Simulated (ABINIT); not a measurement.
# Band structure of CsSnBr₃

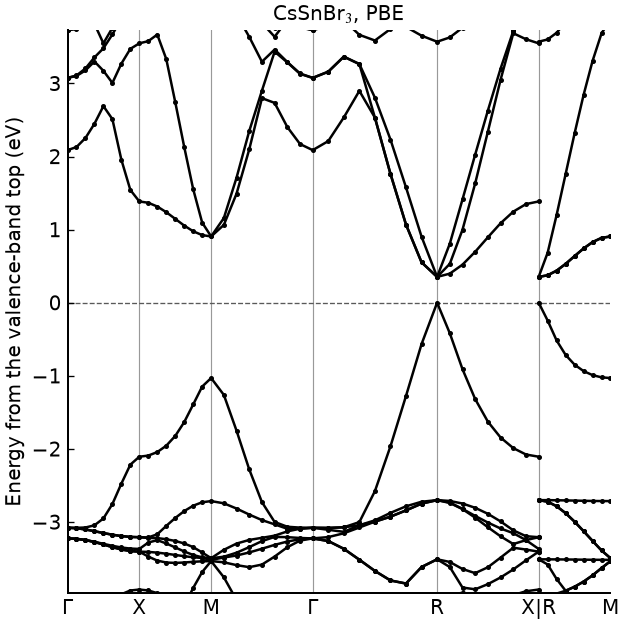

CsSnBr₃ in the cubic space group Pm3̄m; a = 5.785 Å. The plot shows bands computed with PBE in ABINIT (a plane-wave cutoff of 1034 eV). Dots are the computed points. Zero is the top of the valence band.

Both band edges lie at R on this path. The smallest gap on the path, 0.35 eV, is a vertical one to within 0.01 eV. The run leaves out spin–orbit coupling, which for Sn splits and shifts bands noticeably.

| point | highest filled (eV) | lowest empty (eV) | difference (eV) |
| --- | --- | --- | --- |
| Γ | −3.08 | 2.09 | 5.17 |
| X | −2.11 | 1.39 | 3.49 |
| M | −1.03 | 0.91 | 1.94 |
| R | 0.00 | 0.35 | 0.35 |

Wall times in the study that this comes from, which may hold more runs than are used here (ABINIT, PBE, CsSnBr3, 5 atoms, cutoff 38 Ha), all on 4 MPI ranks of Arm Neoverse V1, shared host:

| run | k-mesh | wall time |
| --- | --- | --- |
| SCF | 4×4×4 | 2.3 min |
| bands | – | 4.5 min |

Each time is that of one step. Some steps read the files of earlier runs, which need not all be listed here.
